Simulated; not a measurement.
## Single-point calculation, with input and output: EuTi9O20 (charge −1) (part 1 of 2)

The run: single-point calculation of EuTi9O20 (defect cell, 30 atoms in the cell, total charge −1). Method and program: DFT PBE+U, scalar-relativistic, plane waves, PAW, Ueff = 6 eV on Eu f, spin-polarised.

The structure derives from a Materials Project entry. It belongs to a series of runs on one base structure; here: search for the state of the open shells. Figures and captions count atoms from 1; the log counts them from 0 in places.

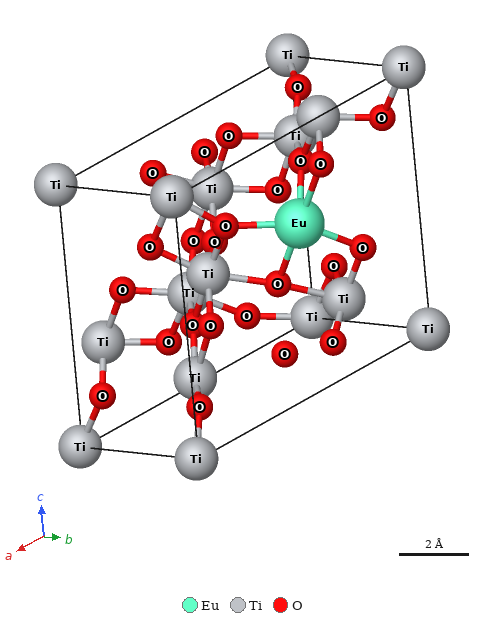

*The input geometry (ball-and-stick view of the cell of the calculation, seen at an oblique angle). An atom can appear more than once, as a periodic image.*

### Input
```yaml
crystal:
  lattice:
    - [-1.8996000593, -5.6988001778, 4.8488720583]
    - [-5.6988001778, 1.8996000593, -4.8488720583]
    - [5.6988001778, -1.8996000593, -4.8488720583]
  atoms:
    - { symbol: Eu, position: [0.3992096266, 0.7937898972, 0.5939190721], spin: 6.0 }
    - { symbol: Ti, position: [0.0071166488, -0.0038857263, 0.0058027883] }
    - { symbol: Ti, position: [0.1948879768, 0.3961436479, 0.8070699835] }
    - { symbol: Ti, position: [0.7927992757, 0.5976578695, 0.1892655159] }
    - { symbol: Ti, position: [0.6043426968, 0.2120258688, 0.4016899123] }
    - { symbol: Ti, position: [0.4907124343, 0.2536981364, 0.747619843] }
    - { symbol: Ti, position: [0.0749801348, 0.4304401966, 0.1291213132] }
    - { symbol: Ti, position: [0.3133711694, 0.8623088836, 0.9620614505] }
    - { symbol: Ti, position: [0.9001920332, 0.053495753, 0.353848652] }
    - { symbol: Ti, position: [0.7279179008, 0.6552739064, 0.5576058842] }
    - { symbol: O, position: [0.4982619863, 0.0746787351, 0.5437812099] }
    - { symbol: O, position: [0.0867021119, 0.2314339651, 0.9327264392] }
    - { symbol: O, position: [0.2966856713, 0.6443487445, 0.7744219799] }
    - { symbol: O, position: [0.9013644647, 0.8422043395, 0.143575472] }
    - { symbol: O, position: [0.7092280898, 0.4452169645, 0.3430870296] }
    - { symbol: O, position: [0.3986526368, 0.5562116938, 0.3523411282] }
    - { symbol: O, position: [1.0083857988, 0.7706789503, 0.8036237146] }
    - { symbol: O, position: [0.1950962302, 0.2020736865, 0.5935538247] }
    - { symbol: O, position: [0.7924213273, 0.3969847638, 0.9619002971] }
    - { symbol: O, position: [0.6057253192, 0.9981215576, 0.2068858424] }
    - { symbol: O, position: [0.4948900288, 0.4564222721, 0.9607227064] }
    - { symbol: O, position: [0.0621469864, 0.6123132379, 0.3272507053] }
    - { symbol: O, position: [0.3052578738, 0.0662464438, 0.160919457] }
    - { symbol: O, position: [0.8994623479, 0.2630757459, 0.5631606289] }
    - { symbol: O, position: [0.7348186791, 0.8605255259, 0.753068312] }
    - { symbol: O, position: [0.8105354528, 0.8106622359, 0.4073854304] }
    - { symbol: O, position: [0.4018142778, 0.0329416454, 0.8329842082] }
    - { symbol: O, position: [0.5789068979, 0.4214990009, 0.5946617976] }
    - { symbol: O, position: [0.2231399899, 0.6171428441, 0.0450003417] }
    - { symbol: O, position: [-0.009026068, 0.1962692144, 0.20094506] }
  host:
    lattice:
      - [-1.8996000593, 1.8996000593, 4.8488720583]
      - [1.8996000593, -1.8996000593, 4.8488720583]
      - [1.8996000593, 1.8996000593, -4.8488720583]
    atoms:
      - { symbol: Ti, position: [0.0, 0.0, 0.0] }
      - { symbol: Ti, position: [0.75, 0.25, 0.5] }
      - { symbol: O, position: [0.956481536, 0.456481536, 0.5] }
      - { symbol: O, position: [0.206481536, 0.206481536, 0.0] }
      - { symbol: O, position: [0.543518464, 0.043518464, 0.5] }
      - { symbol: O, position: [0.793518464, 0.793518464, 0.0] }
total_charge: -1
basis:
  ecutwfc: 420
  xc_grid: 2
kpoints:
  mp_grid: { grid: [1, 1, 1], shift: [0.0, 0.0, 0.0] }
hamiltonian:
  xc: pbe
  hubbard: { sites: [{ species: Eu, l: f, u_eff: 6.0 }] }
scf:
  occupations: { method: gaussian, width: 0.02 }
output:
  forces: true
  stress: false
  eigenvalues: true
  populations: true
  hubbard: { sites: [{ species: Eu, l: f }] }
magnetization:
  spin_polarized: true
```

Run on 8 threads of Arm Neoverse V1, 24 GiB of memory available, shared host.

Command:
```bash
dft run input.yaml --threads 8 --pin off --max-ram 16384MiB --backend cpu --events-out ev --progress --plain --runs-dir out
```

### Output
```
Warning: where an SCF of this run starts from atoms to list the orders of its open shells, Eu (site 0, from 0) starts with 6.32 μB on its 4f shell, in the place of the 6.00 μB that the deck gives it: an open f shell starts with all that it can hold by Hund's first rule. To start from spheres of the given moment, type scf.initial_density.shell_occupations: []
Eu: projections on atomic orbitals take those of the free atom [Kr 4d10] 4f7 5s2 5p6 5d0 6s2, of charge +0.00 (hamiltonian.pseudopotentials.projection_atoms); the dataset's partial waves leave at most 1.0e-3 of an orbital's norm unspanned inside its sphere
Ti: projections on atomic orbitals take those of the free atom [Ne] 3s2 3p6 3d2 4s2, of charge +0.00 (hamiltonian.pseudopotentials.projection_atoms); the dataset's partial waves leave at most 4.1e-7 of an orbital's norm unspanned inside its sphere
O: projections on atomic orbitals take those of the free atom [He] 2s2 2p4, of charge +0.00 (hamiltonian.pseudopotentials.projection_atoms); the dataset's partial waves leave at most 1.9e-8 of an orbital's norm unspanned inside its sphere
Engine: dft, aarch64-unknown-linux-gnu
Pseudopotentials: kind: paw
Pseudopotential: Eu, paw, valence charge 17, recommended cutoff 420 eV (normal), Eu.paw
Pseudopotential: Ti, paw, valence charge 12, recommended cutoff 420 eV (normal), Ti.paw
Pseudopotential: O, paw, valence charge 6, recommended cutoff 420 eV (normal), O.paw
Functional definition: PBE
  parameter kappa = 0.804
  parameter beta = 0.06672455060314922
  exchange = pbe_x(kappa = kappa, mu = beta*pi^2/3)
  correlation = pbe_c(beta = beta)
Crystal: 30 atoms, lattice volume = 349.941 Å³
Basis set: ecut = 420 eV, 6805 PW (Γ), exchange–correlation on 108×108×108 points (8 copies of the dense FFT grid, shifted against one another)
Bands: 156, of which v1, the nominal top of the filled ones, is band 123 counted from 1 (122 counted from 0)
Symmetry: 1 space group operations
Space group: P1 (ITA 1), of the structure as read, at distance tolerance 7.0e-5 Å
Magnetic group: BNS 1.1 (UNI 1), of the structure as read, at distance tolerance 7.0e-5 Å
k-points: 1
Non-local potential: Eu, projectors of the file, l = 0: 3, l = 1: 2, l = 2: 2, l = 3: 3
Non-local potential: Ti, projectors of the file, l = 0: 3, l = 1: 2, l = 2: 3, l = 3: 1
Non-local potential: O, projectors of the file, l = 0: 2, l = 1: 2, l = 2: 1
PAW form: soft (Blöchl's): semilocal exchange-correlation on the pseudo side does not see the compensation charge
PAW one-centre angular grid: Eu, 590 points (default); XC on 64 Gauss nodes
PAW one-centre angular grid: Ti, 590 points (default); XC on 64 Gauss nodes
PAW one-centre angular grid: O, 110 points (default); XC on 64 Gauss nodes
Initial density: superposition of atomic densities (chi_scale 0.1, normalization cell, long waves kept (reshape's long-wave potential 0.22 eV rms))
Starting moments: Σ|m| = 6 μB on 1 of 30 sites
Initial wavefunctions: pseudopotential atomic-orbital guess
Functional: x = pbe(κ = 0.804, μ = 0.2195149727645171), c = pbe(β = 0.06672455060314922)
SCF iter   1: F=—  HF=-42643.303453 eV  |F-HF|=—  |Δ(HF+E_count)|=         —  Δρ=3.69e-2 (↑3.69e-2 ↓3.41e-2)  dr2=2.25e1  dr2_m=1.83e-1  M=6.000 μB ∫|m|=6.395 μB  β_m=0.30  ethr=3.10e-3  ⟨swp⟩=5.5  Hψ=1172  notcnv=0  defer=9
Mixer restart at iter 1: flushing history
preconditioner: auto → Resta (q_TF=auto, 2.573 Å⁻¹)  ε∞=7.8  [insulator: Δε(μ)=0.022 eV  Ē_g=10.003 eV  σ=0.020 eV  W_gap=0.56  n_scr=102 (ndim 8)  ℏωp=26.0 eV  f_vac=0.000  D(μ)=41.85/eV (n_scr^D=610)  ε∞_Penn≈7.8]
spin=Collinear: Resta preconditioning applied to the charge; magnetization (m = ρ↑ − ρ↓) channel mixes plain (no charge-response kernel on spin).
SCF iter   2: F=—  HF=-42641.053194 eV  |F-HF|=—  |Δ(HF+E_count)|=    2.25e0  Δρ=2.39e-2 (↑2.39e-2 ↓2.16e-2)  dr2=1.03e1  dr2_m=1.17e-1  M=6.000 μB ∫|m|=6.368 μB  β_m=0.52  ethr=3.10e-3  ⟨swp⟩=2.5  Hψ=544  notcnv=0  defer=45
SCF iter   3: F=—  HF=-42640.401014 eV  |F-HF|=—  |Δ(HF+E_count)|=   6.52e-1  Δρ=1.27e-2 (↑1.27e-2 ↓1.19e-2)  dr2=2.91e0  dr2_m=1.35e-2  M=6.000 μB ∫|m|=6.237 μB  β_m=0.55  ethr=3.10e-3  ⟨swp⟩=2.5  Hψ=485  notcnv=0  defer=50
SCF iter   4: F=—  HF=-42639.984948 eV  |F-HF|=—  |Δ(HF+E_count)|=   4.16e-1  Δρ=5.09e-3 (↑5.09e-3 ↓4.60e-3)  dr2=2.57e-1  dr2_m=8.63e-3  M=6.000 μB ∫|m|=6.189 μB  β_m=0.62  ethr=1.18e-3  ⟨swp⟩=3.0  Hψ=610  notcnv=0  defer=51
SCF iter   5: F=—  HF=-42640.070894 eV  |F-HF|=—  |Δ(HF+E_count)|=   8.59e-2  Δρ=2.71e-3 (↑2.71e-3 ↓2.38e-3)  dr2=1.10e-1  dr2_m=1.27e-3  M=6.000 μB ∫|m|=6.182 μB  β_m=0.75  ethr=1.05e-4  ⟨swp⟩=3.5  Hψ=528  notcnv=0  defer=51
Mixer restart at iter 5: flushing history
SCF iter   6: F=—  HF=-42639.717146 eV  |F-HF|=—  |Δ(HF+E_count)|=         —  Δρ=1.11e-2 (↑1.11e-2 ↓1.87e-3)  dr2=1.56e-1  dr2_m=9.87e-2  M=6.000 μB ∫|m|=6.179 μB  β_m=1.00  ethr=4.49e-5  ⟨swp⟩=3.0  Hψ=614  notcnv=0  defer=51
Mixer restart at iter 6: flushing history
SCF iter   7: F=—  HF=-42640.284676 eV  |F-HF|=—  |Δ(HF+E_count)|=   5.68e-1  Δρ=3.20e-3 (↑3.18e-3 ↓3.20e-3)  dr2=1.38e-1  dr2_m=8.04e-4  M=6.000 μB ∫|m|=6.171 μB  β_m=0.75  ethr=2.03e-5  ⟨swp⟩=4.5  Hψ=861  notcnv=0  defer=51
SCF iter   8: F=—  HF=-42640.299719 eV  |F-HF|=—  |Δ(HF+E_count)|=   1.50e-2  Δρ=3.87e-3 (↑3.87e-3 ↓3.84e-3)  dr2=2.10e-1  dr2_m=1.77e-4  M=6.000 μB ∫|m|=6.176 μB  β_m=0.52  ethr=2.03e-5  ⟨swp⟩=4.5  Hψ=749  notcnv=0  defer=51
SCF iter   9: F=—  HF=-42640.265936 eV  |F-HF|=—  |Δ(HF+E_count)|=   3.38e-2  Δρ=5.73e-4 (↑4.87e-4 ↓5.73e-4)  dr2=3.69e-3  dr2_m=1.72e-4  M=6.000 μB ∫|m|=6.172 μB  β_m=0.78  ethr=2.03e-5  ⟨swp⟩=3.0  Hψ=543  notcnv=0  defer=51
SCF iter  10: F=—  HF=-42640.267911 eV  |F-HF|=—  |Δ(HF+E_count)|=   1.98e-3  Δρ=4.77e-4 (↑4.77e-4 ↓4.51e-4)  dr2=2.81e-3  dr2_m=4.14e-5  M=6.000 μB ∫|m|=6.170 μB  β_m=0.70  ethr=1.50e-6  ⟨swp⟩=2.5  Hψ=545  notcnv=0  defer=51
SCF iter  11: F=—  HF=-42640.268295 eV  |F-HF|=—  |Δ(HF+E_count)|=   3.84e-4  Δρ=2.23e-4 (↑2.23e-4 ↓1.62e-4)  dr2=3.41e-4  dr2_m=1.28e-5  M=6.000 μB ∫|m|=6.168 μB  β_m=0.85  ethr=1.14e-6  ⟨swp⟩=2.5  Hψ=521  notcnv=0  defer=51
SCF iter  12: F=—  HF=-42640.268760 eV  |F-HF|=—  |Δ(HF+E_count)|=   4.65e-4  Δρ=2.25e-4 (↑2.25e-4 ↓1.98e-4)  dr2=4.98e-4  dr2_m=9.28e-6  M=6.000 μB ∫|m|=6.168 μB  β_m=0.79  ethr=1.39e-7  ⟨swp⟩=2.5  Hψ=566  notcnv=0  defer=51
SCF iter  13: F=—  HF=-42640.268902 eV  |F-HF|=—  |Δ(HF+E_count)|=   1.42e-4  Δρ=1.11e-4 (↑1.11e-4 ↓1.08e-4)  dr2=1.81e-4  dr2_m=5.08e-6  M=6.000 μB ∫|m|=6.167 μB  β_m=0.81  ethr=1.39e-7  ⟨swp⟩=2.5  Hψ=543  notcnv=0  defer=51
SCF iter  14: F=—  HF=-42640.268979 eV  |F-HF|=—  |Δ(HF+E_count)|=   7.72e-5  Δρ=5.12e-5 (↑5.12e-5 ↓4.68e-5)  dr2=3.26e-5  dr2_m=2.17e-6  M=6.000 μB ∫|m|=6.168 μB  β_m=0.90  ethr=7.35e-8  ⟨swp⟩=2.0  Hψ=549  notcnv=0  defer=51
SCF iter  15: F=—  HF=-42640.269057 eV  |F-HF|=—  |Δ(HF+E_count)|=   7.79e-5  Δρ=4.99e-5 (↑4.99e-5 ↓4.71e-5)  dr2=3.06e-5  dr2_m=4.51e-7  M=6.000 μB ∫|m|=6.168 μB  β_m=0.86  ethr=1.33e-8  ⟨swp⟩=2.5  Hψ=650  notcnv=0  defer=51
SCF iter  16: F=—  HF=-42640.269080 eV  |F-HF|=—  |Δ(HF+E_count)|=   2.27e-5  Δρ=2.82e-5 (↑2.82e-5 ↓2.63e-5)  dr2=9.95e-6  dr2_m=9.70e-8  M=6.000 μB ∫|m|=6.168 μB  β_m=0.90  ethr=1.24e-8  ⟨swp⟩=2.5  Hψ=552  notcnv=0  defer=51
SCF iter  17: F=—  HF=-42646.404971 eV  |F-HF|=—  |Δ(HF+E_count)|=         —  Δρ=1.15e-2 (↑1.15e-2 ↓3.45e-5)  dr2=7.62e-2  dr2_m=1.06e-1  M=6.000 μB ∫|m|=6.169 μB  β_m=1.00  ethr=4.04e-9  ⟨swp⟩=2.5  Hψ=555  notcnv=0  defer=51
Mixer restart at iter 17: flushing history
SCF iter  18: F=—  HF=-42640.221900 eV  |F-HF|=—  |Δ(HF+E_count)|=    6.18e0  Δρ=8.98e-4 (↑8.98e-4 ↓4.29e-4)  dr2=2.21e-3  dr2_m=7.58e-4  M=6.000 μB ∫|m|=6.158 μB  β_m=0.90  ethr=2.03e-5  ⟨swp⟩=5.0  Hψ=717  notcnv=0  defer=51
SCF iter  19: F=—  HF=-42640.224749 eV  |F-HF|=—  |Δ(HF+E_count)|=   2.85e-3  Δρ=4.48e-4 (↑4.48e-4 ↓3.43e-4)  dr2=1.47e-3  dr2_m=7.63e-5  M=6.000 μB ∫|m|=6.153 μB  β_m=0.87  ethr=8.99e-7  ⟨swp⟩=3.5  Hψ=663  notcnv=0  defer=50
SCF iter  20: F=—  HF=-42640.225047 eV  |F-HF|=—  |Δ(HF+E_count)|=         —  Δρ=3.68e-4 (↑3.68e-4 ↓2.43e-4)  dr2=9.27e-4  dr2_m=5.71e-5  M=6.000 μB ∫|m|=6.151 μB  ethr=5.99e-7  ⟨swp⟩=2.5  Hψ=578  notcnv=0  defer=50
Mixer restart at iter 20: flushing history
SCF iter  21: F=—  HF=-42640.269091 eV  |F-HF|=—  |Δ(HF+E_count)|=         —  Δρ=2.36e-5 (↑2.36e-5 ↓2.06e-5)  dr2=6.85e-6  dr2_m=1.07e-7  M=6.000 μB ∫|m|=6.168 μB  β_m=0.87  ethr=4.04e-9  ⟨swp⟩=4.0  Hψ=609  notcnv=0  defer=51
SCF iter  22: F=—  HF=-42640.269100 eV  |F-HF|=—  |Δ(HF+E_count)|=   8.68e-6  Δρ=3.21e-5 (↑3.21e-5 ↓3.03e-5)  dr2=1.35e-5  dr2_m=9.01e-8  M=6.000 μB ∫|m|=6.168 μB  β_m=0.84  ethr=2.78e-9  ⟨swp⟩=2.5  Hψ=612  notcnv=0  defer=51
SCF iter  23: F=—  HF=-42640.269103 eV  |F-HF|=—  |Δ(HF+E_count)|=   3.14e-6  Δρ=2.17e-5 (↑2.17e-5 ↓1.90e-5)  dr2=5.12e-6  dr2_m=8.63e-8  M=6.000 μB ∫|m|=6.168 μB  β_m=0.92  ethr=2.78e-9  ⟨swp⟩=2.5  Hψ=565  notcnv=0  defer=51
SCF iter  24: F=—  HF=-42646.287730 eV  |F-HF|=—  |Δ(HF+E_count)|=         —  Δρ=1.12e-2 (↑1.12e-2 ↓3.74e-5)  dr2=7.28e-2  dr2_m=1.01e-1  M=6.000 μB ∫|m|=6.168 μB  β_m=1.00  ethr=2.08e-9  ⟨swp⟩=2.5  Hψ=531  notcnv=0  defer=51
Mixer restart at iter 24: flushing history
SCF iter  25: F=—  HF=-42641.138486 eV  |F-HF|=—  |Δ(HF+E_count)|=         —  Δρ=8.03e-3 (↑8.03e-3 ↓4.29e-4)  dr2=4.22e-2  dr2_m=4.89e-2  M=6.000 μB ∫|m|=6.173 μB  β_m=1.00  ethr=2.03e-5  ⟨swp⟩=4.0  Hψ=708  notcnv=0  defer=51
Mixer restart at iter 25: flushing history
SCF iter  26: F=—  HF=-42640.263731 eV  |F-HF|=—  |Δ(HF+E_count)|=   8.75e-1  Δρ=5.65e-4 (↑5.65e-4 ↓5.46e-4)  dr2=2.59e-3  dr2_m=2.50e-4  M=6.000 μB ∫|m|=6.167 μB  β_m=0.92  ethr=2.03e-5  ⟨swp⟩=5.0  Hψ=597  notcnv=0  defer=51
SCF iter  27: F=—  HF=-42640.264846 eV  |F-HF|=—  |Δ(HF+E_count)|=   1.11e-3  Δρ=6.45e-4 (↑6.45e-4 ↓6.37e-4)  dr2=5.40e-3  dr2_m=1.16e-5  M=6.000 μB ∫|m|=6.165 μB  β_m=0.92  ethr=1.05e-6  ⟨swp⟩=3.0  Hψ=596  notcnv=0  defer=50
SCF iter  28: F=—  HF=-42640.263945 eV  |F-HF|=—  |Δ(HF+E_count)|=   9.01e-4  Δρ=1.65e-4 (↑1.61e-4 ↓1.65e-4)  dr2=3.40e-4  dr2_m=1.99e-6  M=6.000 μB ∫|m|=6.164 μB  β_m=0.96  ethr=1.05e-6  ⟨swp⟩=2.0  Hψ=485  notcnv=0  defer=50
SCF iter  29: F=—  HF=-42640.263945 eV  |F-HF|=—  |Δ(HF+E_count)|=         —  Δρ=1.22e-4 (↑1.22e-4 ↓1.20e-4)  dr2=1.96e-4  dr2_m=5.13e-7  M=6.000 μB ∫|m|=6.163 μB  ethr=1.38e-7  ⟨swp⟩=2.5  Hψ=490  notcnv=0  defer=50
Mixer restart at iter 29: flushing history
SCF iter  30: F=—  HF=-42640.269118 eV  |F-HF|=—  |Δ(HF+E_count)|=         —  Δρ=2.36e-5 (↑2.36e-5 ↓2.11e-5)  dr2=7.45e-6  dr2_m=8.86e-8  M=6.000 μB ∫|m|=6.168 μB  β_m=0.96  ethr=2.08e-9  ⟨swp⟩=3.0  Hψ=771  notcnv=0  defer=51
SCF iter  31: F=—  HF=-42640.269127 eV  |F-HF|=—  |Δ(HF+E_count)|=   8.38e-6  Δρ=3.09e-5 (↑3.09e-5 ↓2.89e-5)  dr2=1.33e-5  dr2_m=8.18e-8  M=6.000 μB ∫|m|=6.168 μB  β_m=0.89  ethr=2.08e-9  ⟨swp⟩=2.5  Hψ=612  notcnv=0  defer=51
SCF iter  32: F=—  HF=-42640.269130 eV  |F-HF|=—  |Δ(HF+E_count)|=   3.02e-6  Δρ=1.76e-5 (↑1.76e-5 ↓1.51e-5)  dr2=3.10e-6  dr2_m=7.20e-8  M=6.000 μB ∫|m|=6.168 μB  β_m=0.95  ethr=2.08e-9  ⟨swp⟩=2.5  Hψ=568  notcnv=0  defer=51
SCF iter  33: F=—  HF=-42640.269138 eV  |F-HF|=—  |Δ(HF+E_count)|=   8.50e-6  Δρ=1.96e-5 (↑1.96e-5 ↓1.68e-5)  dr2=4.09e-6  dr2_m=7.92e-8  M=6.000 μB ∫|m|=6.168 μB  β_m=0.11  ethr=1.26e-9  ⟨swp⟩=2.5  Hψ=554  notcnv=0  defer=51
SCF iter  34: F=—  HF=-42640.269145 eV  |F-HF|=—  |Δ(HF+E_count)|=   7.37e-6  Δρ=1.07e-5 (↑1.07e-5 ↓5.54e-6)  dr2=4.57e-7  dr2_m=6.79e-8  M=6.000 μB ∫|m|=6.168 μB  β_m=0.12  ethr=1.26e-9  ⟨swp⟩=2.0  Hψ=456  notcnv=0  defer=51
SCF iter  35: F=—  HF=-42640.269182 eV  |F-HF|=—  |Δ(HF+E_count)|=   3.62e-5  Δρ=8.32e-6 (↑8.32e-6 ↓1.09e-6)  dr2=4.96e-8  dr2_m=5.85e-8  M=6.000 μB ∫|m|=6.167 μB  β_m=0.11  ethr=1.86e-10  ⟨swp⟩=3.5  Hψ=692  notcnv=0  defer=51
SCF iter  36: F=—  HF=-42640.269211 eV  |F-HF|=—  |Δ(HF+E_count)|=   2.99e-5  Δρ=7.81e-6 (↑7.81e-6 ↓8.41e-7)  dr2=4.39e-8  dr2_m=5.18e-8  M=6.000 μB ∫|m|=6.167 μB  β_m=0.38  ethr=2.02e-11  ⟨swp⟩=4.5  Hψ=873  notcnv=0  defer=51
SCF iter  37: F=—  HF=-42640.269300 eV  |F-HF|=—  |Δ(HF+E_count)|=   8.81e-5  Δρ=7.89e-6 (↑7.89e-6 ↓1.22e-6)  dr2=7.55e-8  dr2_m=5.25e-8  M=6.000 μB ∫|m|=6.167 μB  β_m=0.98  ethr=1.79e-11  ⟨swp⟩=5.0  Hψ=1006  notcnv=0  defer=51
SCF iter  38: F=—  HF=-42640.269373 eV  |F-HF|=—  |Δ(HF+E_count)|=   7.37e-5  Δρ=1.88e-5 (↑1.88e-5 ↓2.90e-6)  dr2=5.28e-7  dr2_m=2.90e-7  M=6.000 μB ∫|m|=6.167 μB  β_m=0.42  ethr=1.79e-11  ⟨swp⟩=5.5  Hψ=1095  notcnv=0  defer=51  recentre
SCF iter  39: F=—  HF=-42640.269391 eV  |F-HF|=—  |Δ(HF+E_count)|=   1.81e-5  Δρ=1.47e-5 (↑1.47e-5 ↓1.49e-6)  dr2=3.30e-7  dr2_m=1.72e-7  M=6.000 μB ∫|m|=6.167 μB  β_m=0.89  ethr=1.79e-11  ⟨swp⟩=4.0  Hψ=889  notcnv=0  defer=51
SCF iter  40: F=—  HF=-42640.269452 eV  |F-HF|=—  |Δ(HF+E_count)|=   6.09e-5  Δρ=3.81e-5 (↑3.81e-5 ↓1.74e-5)  dr2=5.53e-6  dr2_m=9.17e-7  M=6.000 μB ∫|m|=6.166 μB  β_m=1.00  ethr=1.79e-11  ⟨swp⟩=6.5  Hψ=1222  notcnv=0  defer=51  recentre
SCF iter  41: F=—  HF=-42640.269475 eV  |F-HF|=—  |Δ(HF+E_count)|=   2.28e-5  Δρ=1.21e-5 (↑1.21e-5 ↓1.03e-5)  dr2=1.72e-6  dr2_m=4.55e-8  M=6.000 μB ∫|m|=6.167 μB  β_m=1.00  ethr=1.79e-11  ⟨swp⟩=4.5  Hψ=969  notcnv=0  defer=51
SCF iter  42: F=—  HF=-42640.269484 eV  |F-HF|=—  |Δ(HF+E_count)|=   9.23e-6  Δρ=1.57e-5 (↑1.57e-5 ↓1.35e-5)  dr2=2.72e-6  dr2_m=5.14e-8  M=6.000 μB ∫|m|=6.167 μB  β_m=1.00  ethr=1.79e-11  ⟨swp⟩=5.0  Hψ=942  notcnv=0  defer=51
SCF iter  43: F=—  HF=-42640.269493 eV  |F-HF|=—  |Δ(HF+E_count)|=   8.37e-6  Δρ=1.86e-5 (↑1.86e-5 ↓1.68e-5)  dr2=3.96e-6  dr2_m=5.68e-8  M=6.000 μB ∫|m|=6.167 μB  β_m=1.00  ethr=1.79e-11  ⟨swp⟩=5.5  Hψ=1029  notcnv=0  defer=51
SCF iter  44: F=—  HF=-42640.269502 eV  |F-HF|=—  |Δ(HF+E_count)|=   9.75e-6  Δρ=2.59e-5 (↑2.59e-5 ↓2.34e-5)  dr2=8.08e-6  dr2_m=8.40e-8  M=6.000 μB ∫|m|=6.167 μB  ethr=1.79e-11  ⟨swp⟩=14.5  Hψ=2634  notcnv=0
Mixer restart at iter 44: flushing history
```

The PBE+U single point behind this (30 atoms in its input) took 38 s of wall time on 8 threads of Arm Neoverse V1. The machine was shared, so the time is rough. The program was a development build.
